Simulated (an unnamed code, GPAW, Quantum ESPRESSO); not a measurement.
# Simulated XPS, UPS and emission spectra of NaScSe2, part 6 of 9

Wanted: projected DOS of NaScSe2, weighted into photoemission and X-ray emission spectra, at several levels of theory.

unnamed code, Quantum ESPRESSO 7.5 and GPAW 26.7.0; DFT, PBE, plane-wave PAW, default files, scalar-relativistic (the session's first sound run).

So far. Step 4 (With LDA): At this level the gap is 1.15 eV on the path. Step 6 (Quantum ESPRESSO: self-consistent run): At this level the gap is 1.26 eV on the k-mesh of the self-consistent run, which can miss the band edges.

## 9. Quantum ESPRESSO: bands

Level of this step: DFT, PBE, plane waves, ultrasoft GBRV pseudopotentials, scalar-relativistic (Quantum ESPRESSO).

The bands are solved at chosen points on the fixed potential.

Input file bands.in:

```
&control
  calculation = 'bands'
  prefix = 'pes'
  outdir = './tmp'
  pseudo_dir = './pp'
  verbosity = 'high'
/
&system
  ibrav = 0
  nat = 4
  ntyp = 3
  ecutwfc = 40.0
  ecutrho = 200.0
  occupations = 'smearing'
  nbnd = 28
  smearing = 'fd'
  degauss = 0.00147
/
&electrons
  conv_thr = 4e-09
  mixing_beta = 0.5
  electron_maxstep = 120
  diago_full_acc = .true.
/
ATOMIC_SPECIES
Se 78.9710 se_pbe_v1.uspp.F.UPF
Sc 44.9559 sc_pbe_v1.uspp.F.UPF
Na 22.9898 na_pbe_v1.5.uspp.F.UPF
CELL_PARAMETERS angstrom
 1.959549965 1.131346700 6.902670000
 -1.959549965 1.131346700 6.902670000
 0.000000000 -2.262693400 6.902670000
ATOMIC_POSITIONS crystal
Se 0.760420000 0.760420000 0.760420000
Se 0.239580000 0.239580000 0.239580000
Sc 0.500000000 0.500000000 0.500000000
Na 0.000000000 0.000000000 0.000000000
K_POINTS crystal
87
 0.00000000 0.00000000 0.00000000 1
 0.04166667 0.04166667 0.04166667 1
 0.08333333 0.08333333 0.08333333 1
 0.12500000 0.12500000 0.12500000 1
 0.16666667 0.16666667 0.16666667 1
 0.20833333 0.20833333 0.20833333 1
 ! [... 79 more points ...]
 0.04166667 0.00000000 0.04166667 1
 0.00000000 0.00000000 0.00000000 1
```

Run with:

```sh
> OMP_NUM_THREADS=1 mpirun -n 2 pw.x -nk 2 -in bands.in > bands.out
```

What it wrote:

```text
[banner, memory and clock lines left out]
Program PWSCF v.7.5 starts

          URL

     Atomic positions and unit cell read from directory:
     ./tmp/pes.save/

     Message from routine setup:
     using ibrav=0 with symmetry is DISCOURAGED, use correct ibrav instead

     G-vector sticks info

     bravais-lattice index     =            0
     lattice parameter (alat)  =      13.7271  a.u.
     unit-cell volume          =     619.6080 (a.u.)^3
     number of atoms/cell      =            4
     number of atomic types    =            3
     number of electrons       =        32.00
     number of Kohn-Sham states=           28
     kinetic-energy cutoff     =      40.0000  Ry
     charge density cutoff     =     200.0000  Ry
     Exchange-correlation=  SLA  PW   PBX  PBC
                           (   1   4   3   4   0   0   0)

     celldm(1)=  13.727093  celldm(2)=   0.000000  celldm(3)=   0.000000
     celldm(4)=   0.000000  celldm(5)=   0.000000  celldm(6)=   0.000000

     crystal axes: (cart. coord. in units of alat)
               a(1) = (   0.269759   0.155746   0.950249 )
               a(2) = (  -0.269759   0.155746   0.950249 )
               a(3) = (   0.000000  -0.311491   0.950249 )

     reciprocal axes: (cart. coord. in units 2 pi/alat)
               b(1) = (  1.853503  1.070121  0.350785 )
               b(2) = ( -1.853503  1.070121  0.350785 )
               b(3) = (  0.000000 -2.140241  0.350785 )

     PseudoPot. # 1 for Se read from file:
     ./pp/se_pbe_v1.uspp.F.UPF
     Pseudo is Ultrasoft + core correction, Zval =  6.0
     Generated by new atomic code, or converted to UPF format
     Using radial grid of  877 points,  6 beta functions with:
                l(1) =   0
                l(2) =   0
                l(3) =   1
                l(4) =   1
                l(5) =   2
                l(6) =   2
     Q(r) pseudized with  8 coefficients,  rinner =    1.300   1.300   1.300
                                                       1.300   1.300

     PseudoPot. # 2 for Sc read from file:
     ./pp/sc_pbe_v1.uspp.F.UPF
     Pseudo is Ultrasoft + core correction, Zval = 11.0
     Generated by new atomic code, or converted to UPF format
     Using radial grid of  849 points,  6 beta functions with:
                l(1) =   0
                l(2) =   0
                l(3) =   1
                l(4) =   1
                l(5) =   2
                l(6) =   2
     Q(r) pseudized with  6 coefficients,  rinner =    1.200   1.200   1.200
                                                       1.200   1.200

     PseudoPot. # 3 for Na read from file:
     ./pp/na_pbe_v1.5.uspp.F.UPF
     Pseudo is Ultrasoft, Zval =  9.0
     Generated by new atomic code, or converted to UPF format
     Using radial grid of  819 points,  5 beta functions with:
                l(1) =   0
                l(2) =   0
                l(3) =   1
                l(4) =   1
                l(5) =   2
     Q(r) pseudized with  8 coefficients,  rinner =    1.250   1.250   1.250
                                                       1.250   1.250

     atomic species   valence    mass     pseudopotential
     Se                6.00    78.97100     Se( 1.00)
     Sc               11.00    44.95590     Sc( 1.00)
     Na                9.00    22.98980     Na( 1.00)

     12 Sym. Ops., with inversion, found

                                    s                        frac. trans.

      isym =  1     identity

 cryst.   s( 1) = (     1          0          0      )
                  (     0          1          0      )
                  (     0          0          1      )

 cart.    s( 1) = (  1.0000000  0.0000000 -0.0000000 )
                  (  0.0000000  1.0000000 -0.0000000 )
                  (  0.0000000 -0.0000000  1.0000000 )

      isym =  2     180 deg rotation - cart. axis [1,0,0]

 cryst.   s( 2) = (     0         -1          0      )
                  (    -1          0          0      )
                  (     0          0         -1      )

 cart.    s( 2) = (  1.0000000 -0.0000000  0.0000000 )
                  (  0.0000000 -1.0000000  0.0000000 )
                  (  0.0000000  0.0000000 -1.0000000 )

      isym =  3     120 deg rotation - cryst. axis [0,0,1]

 cryst.   s( 3) = (     0          1          0      )
                  (     0          0          1      )
                  (     1          0          0      )

 cart.    s( 3) = ( -0.5000000 -0.8660254 -0.0000000 )
                  (  0.8660254 -0.5000000 -0.0000000 )
                  (  0.0000000  0.0000000  1.0000000 )

      isym =  4     120 deg rotation - cryst. axis [0,0,-1]

 cryst.   s( 4) = (     0          0          1      )
                  (     1          0          0      )
                  (     0          1          0      )

 cart.    s( 4) = ( -0.5000000  0.8660254 -0.0000000 )
                  ( -0.8660254 -0.5000000 -0.0000000 )
                  ( -0.0000000 -0.0000000  1.0000000 )

      isym =  5     180 deg rotation - cryst. axis [0,1,0]

 cryst.   s( 5) = (    -1          0          0      )
[...]
cart.    s( 5) = ( -0.5000000 -0.8660254  0.0000000 )
[...]
isym =  6     180 deg rotation - cryst. axis [1,1,0]

 cryst.   s( 6) = (     0          0         -1      )
[...]
cart.    s( 6) = ( -0.5000000  0.8660254  0.0000000 )
[...]
isym =  7     inversion

 cryst.   s( 7) = (    -1          0          0      )
[...]
cart.    s( 7) = ( -1.0000000 -0.0000000  0.0000000 )
[...]
isym =  8     inv. 180 deg rotation - cart. axis [1,0,0]

 cryst.   s( 8) = (     0          1          0      )
[...]
cart.    s( 8) = ( -1.0000000  0.0000000 -0.0000000 )
[...]
isym =  9     inv. 120 deg rotation - cryst. axis [0,0,1]

 cryst.   s( 9) = (     0         -1          0      )
[...]
cart.    s( 9) = (  0.5000000  0.8660254  0.0000000 )
[...]
isym = 10     inv. 120 deg rotation - cryst. axis [0,0,-1]

 cryst.   s(10) = (     0          0         -1      )
[...]
cart.    s(10) = (  0.5000000 -0.8660254  0.0000000 )
[...]
isym = 11     inv. 180 deg rotation - cryst. axis [0,1,0]

 cryst.   s(11) = (     1          0          0      )
                  (     0          0          1      )
                  (     0          1          0      )

 cart.    s(11) = (  0.5000000  0.8660254 -0.0000000 )
                  (  0.8660254 -0.5000000 -0.0000000 )
                  (  0.0000000 -0.0000000  1.0000000 )

[...]
Computing kpt #:    11  of    44 on this pool

     Computing kpt #:    12  of    44 on this pool

     Computing kpt #:    13  of    44 on this pool

     Computing kpt #:    14  of    44 on this pool

     Computing kpt #:    15  of    44 on this pool

     Computing kpt #:    16  of    44 on this pool

[...]
Computing kpt #:    37  of    44 on this pool

     Computing kpt #:    38  of    44 on this pool

     Computing kpt #:    39  of    44 on this pool

     Computing kpt #:    40  of    44 on this pool

     Computing kpt #:    41  of    44 on this pool

     Computing kpt #:    42  of    44 on this pool

     Computing kpt #:    43  of    44 on this pool

     Computing kpt #:    44  of    44 on this pool

     ethr =  1.25E-11,  avg # of iterations = 77.2

     End of band structure calculation

          k = 0.0000 0.0000 0.0000 (  2667 PWs)   bands (ev):

   -45.3762 -43.6226 -22.2389 -22.1973 -22.1973 -17.2973 -17.2971 -17.2971
    -6.6797  -5.8138   1.8784   4.1920   4.1920   5.4922   5.9332   5.9332
     7.8617   7.8617   8.0809   9.3785   9.8922   9.8922  10.7329  14.0874
    14.0874  14.2142  15.9422  15.9422

          k =-0.0000 0.0000 0.0438 (  2673 PWs)   bands (ev):

   -45.3762 -43.6226 -22.2389 -22.1973 -22.1973 -17.2973 -17.2971 -17.2971
    -6.6780  -5.8162   1.8877   4.1926   4.1926   5.4644   5.9315   5.9315
     7.8619   7.8619   8.0900   9.4006   9.8939   9.8939  10.7364  14.0911
    14.0911  14.1768  15.9445  15.9445

          k = 0.0000-0.0000 0.0877 (  2661 PWs)   bands (ev):

   -45.3762 -43.6226 -22.2389 -22.1973 -22.1973 -17.2973 -17.2971 -17.2971
    -6.6731  -5.8233   1.9155   4.1946   4.1946   5.3845   5.9265   5.9265
     7.8624   7.8624   8.1140   9.4667   9.8989   9.8989  10.7466  14.0730
    14.1021  14.1021  15.9519  15.9519

          k = 0.0000 0.0000 0.1315 (  2661 PWs)   bands (ev):

   -45.3762 -43.6226 -22.2389 -22.1973 -22.1973 -17.2974 -17.2971 -17.2971
    -6.6652  -5.8348   1.9612   4.1976   4.1976   5.2613   5.9186   5.9186
     7.8632   7.8632   8.1450   9.5763   9.9069   9.9069  10.7630  13.9209
    14.1197  14.1197  15.9646  15.9646

          k = 0.0000-0.0000 0.1754 (  2669 PWs)   bands (ev):

   -45.3762 -43.6226 -22.2389 -22.1973 -22.1973 -17.2974 -17.2971 -17.2971
    -6.6546  -5.8500   2.0240   4.2017   4.2017   5.1059   5.9083   5.9083
     7.8642   7.8642   8.1754   9.7266   9.9172   9.9172  10.7844  13.7368
    14.1429  14.1429  15.9835  15.9835

          k = 0.0000 0.0000 0.2192 (  2672 PWs)   bands (ev):

   -45.3762 -43.6226 -22.2389 -22.1973 -22.1973 -17.2974 -17.2971 -17.2971
[...]
14.1703  14.1703  16.0098  16.0098

          k = 0.0000 0.0000 0.2631 (  2654 PWs)   bands (ev):

[...]
14.2002  14.2002  16.0444  16.0444

          k =-0.0000 0.0000 0.3069 (  2660 PWs)   bands (ev):

[...]
14.2304  14.2304  16.0885  16.0885

          k = 0.0000-0.0000 0.3508 (  2633 PWs)   bands (ev):

[...]
14.2590  14.2590  16.1426  16.1426

          k =-0.0000 0.0000 0.3946 (  2654 PWs)   bands (ev):

[...]
14.2837  14.2837  16.2057  16.2057

          k = 0.0000 0.0000 0.4385 (  2654 PWs)   bands (ev):

[...]
14.3029  14.3029  16.2661  16.2735

          k =-0.0000-0.0000 0.4823 (  2660 PWs)   bands (ev):

[...]
14.3150  14.3150  16.2208  16.3335

          k = 0.0000 0.0000 0.5262 (  2660 PWs)   bands (ev):

[...]
14.3191  14.3191  16.2055  16.3599

          k = 0.0974 0.0000 0.5262 (  2664 PWs)   bands (ev):

[...]
14.2634  14.3962  15.8330  16.0700

          k = 0.1949 0.0000 0.5262 (  2666 PWs)   bands (ev):

[...]
14.1248  14.6248  15.2204  15.5297

          k = 0.2923 0.0000 0.5262 (  2656 PWs)   bands (ev):

[...]
13.9574  14.6127  14.8300  15.1375

          k = 0.3898 0.0000 0.5262 (  2666 PWs)   bands (ev):

[...]
k = 0.4872 0.0000 0.5262 (  2664 PWs)   bands (ev):

[...]
k = 0.5846 0.0000 0.5262 (  2662 PWs)   bands (ev):

[...]
k = 0.6821 0.0000 0.5262 (  2656 PWs)   bands (ev):

[...]
k = 0.7795 0.0000 0.5262 (  2650 PWs)   bands (ev):

[...]
k = 0.8770 0.0000 0.5262 (  2648 PWs)   bands (ev):

[...]
k = 0.9744 0.0000 0.5262 (  2638 PWs)   bands (ev):

[...]
k = 1.2689-0.0575 0.1754 (  2628 PWs)   bands (ev):

[...]
k = 1.2404-0.0081 0.1754 (  2642 PWs)   bands (ev):

[...]
k = 0.4634 0.2675 0.0877 (  2653 PWs)   bands (ev):

[...]
k = 0.3861 0.2229 0.0731 (  2655 PWs)   bands (ev):

[...]
k = 0.3089 0.1784 0.0585 (  2664 PWs)   bands (ev):

[...]
k = 0.2317 0.1338 0.0438 (  2677 PWs)   bands (ev):

[...]
k = 0.1545 0.0892 0.0292 (  2669 PWs)   bands (ev):

[...]
k = 0.0772 0.0446 0.0146 (  2667 PWs)   bands (ev):

[...]
k = 0.0000 0.0000 0.0000 (  2667 PWs)   bands (ev):

[...]
k = 0.1057-0.0000 0.0000 (  2667 PWs)   bands (ev):

[...]
k = 0.2115-0.0000 0.0000 (  2667 PWs)   bands (ev):

[...]
k = 0.3172-0.0000 0.0000 (  2663 PWs)   bands (ev):

[...]
k = 0.4230-0.0000 0.0000 (  2659 PWs)   bands (ev):

[...]
k = 0.5287-0.0000 0.0000 (  2649 PWs)   bands (ev):

[...]
k = 0.6344-0.0000 0.0000 (  2643 PWs)   bands (ev):

[...]
k = 0.7402-0.0000 0.0000 (  2641 PWs)   bands (ev):

[...]
k = 0.8459-0.0000 0.0000 (  2643 PWs)   bands (ev):

[...]
k = 0.9516-0.0000 0.0000 (  2639 PWs)   bands (ev):

[...]
k = 1.0574-0.0000 0.0000 (  2644 PWs)   bands (ev):

[...]
k = 1.1631-0.0000 0.0000 (  2634 PWs)   bands (ev):

[...]
k = 0.6178-0.3567 0.2339 (  2652 PWs)   bands (ev):

[...]
k = 0.5406-0.3121 0.2046 (  2654 PWs)   bands (ev):

[...]
14.5080  14.8689  15.1171  15.5272

          k = 0.4634-0.2675 0.1754 (  2651 PWs)   bands (ev):

[...]
14.4988  14.6579  15.1718  15.5074

          k = 0.3861-0.2229 0.1462 (  2650 PWs)   bands (ev):

[...]
14.2296  14.3566  15.3461  15.8567

          k = 0.3089-0.1784 0.1169 (  2659 PWs)   bands (ev):

[...]
14.1396  14.3454  15.0623  15.8781

          k = 0.2317-0.1338 0.0877 (  2666 PWs)   bands (ev):

[...]
14.2181  14.6731  14.6865  15.9595

          k = 0.1545-0.0892 0.0585 (  2669 PWs)   bands (ev):

[...]
-6.6286  -5.8076   1.9696   4.0002   4.2002   5.4161   5.5738   5.7930
     7.8926   7.9976   8.1428   9.5791   9.7794   9.8361  11.2722  13.8012
    14.2670  14.3589  15.1248  15.9682

          k = 0.0772-0.0446 0.0292 (  2667 PWs)   bands (ev):

   -45.3762 -43.6225 -22.2387 -22.1984 -22.1975 -17.2975 -17.2973 -17.2972
    -6.6668  -5.8122   1.9014   4.1392   4.1941   5.5036   5.8025   5.8954
     7.8777   7.8987   8.0960   9.4872   9.7753   9.8765  10.9091  13.9731
    14.1571  14.2627  15.5605  15.9511

          k = 0.0000 0.0000 0.0000 (  2667 PWs)   bands (ev):

   -45.3762 -43.6226 -22.2389 -22.1973 -22.1973 -17.2973 -17.2971 -17.2971
    -6.6797  -5.8138   1.8784   4.1920   4.1920   5.4922   5.9332   5.9332
     7.8617   7.8617   8.0809   9.3785   9.8922   9.8922  10.7329  14.0874
    14.0874  14.2142  15.9422  15.9422

     XML data file, pseudopotentials, collected wavefunctions

```

This step gave:

```yaml
gap_on_the_path: 1.263 eV
least_direct_gap_on_the_path: 1.929 eV
```

Electronic bands along the path, in eV, zero at the valence-band maximum; v1 is the highest filled band, c1 the lowest empty one:

| point | v4 | v3 | v2 | v1 | c1 | c2 | c3 | c4 |
| --- | --- | --- | --- | --- | --- | --- | --- | --- |
| Γ | -1.74 | -0.44 | 0.00 | 0.00 | 1.93 | 1.93 | 2.15 | 3.44 |
| T | -1.70 | -1.70 | -0.10 | -0.10 | 1.94 | 1.94 | 2.31 | 4.06 |
| H2 | -2.87 | -2.19 | -1.71 | -1.58 | 2.23 | 2.60 | 2.75 | 3.59 |
| jump to H0 | -2.87 | -2.19 | -1.71 | -1.58 | 2.23 | 2.60 | 2.75 | 3.59 |
| L | -2.22 | -1.79 | -1.73 | -1.17 | 1.54 | 2.77 | 2.90 | 3.95 |
| Γ | -1.74 | -0.44 | 0.00 | 0.00 | 1.93 | 1.93 | 2.15 | 3.44 |
| S0 | -3.04 | -2.18 | -1.73 | -1.61 | 2.24 | 2.65 | 2.72 | 3.55 |
| jump to S2 | -3.04 | -2.18 | -1.73 | -1.61 | 2.24 | 2.65 | 2.72 | 3.55 |
| F | -1.68 | -1.65 | -1.48 | -1.27 | 1.26 | 2.77 | 2.90 | 4.14 |
| Γ | -1.74 | -0.44 | 0.00 | 0.00 | 1.93 | 1.93 | 2.15 | 3.44 |

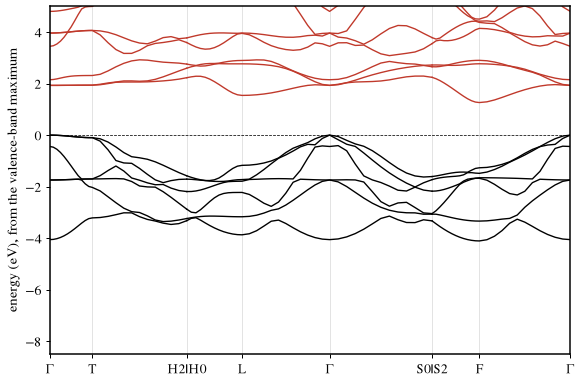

Electronic bands along the path; lines of filled and empty bands in two colours.

On this path the gap is indirect, 1.26 eV, with the valence top at Γ and the conduction bottom at F. The least direct gap is 1.93 eV.

(Continued in part 7 of 9.)

[Logs are printed without paths, hosts, clocks, repeated set-up lines and the standing remarks that a program may print on its own settings, such as how far it seeks lower states.]

[Hosts, paths, dates, database ids (printed as entryN), source tags and the programs' standing remarks are cut or masked in the printed files.]

[Maps of the electrostatic potential energy from the unnamed code leave out the sawtooth potential of an applied field or a dipole correction, so their vacuum need not be flat; work functions include it.]

[Peak lists hold at most the 14 tallest peaks of each spectrum; further lines can be left out.]
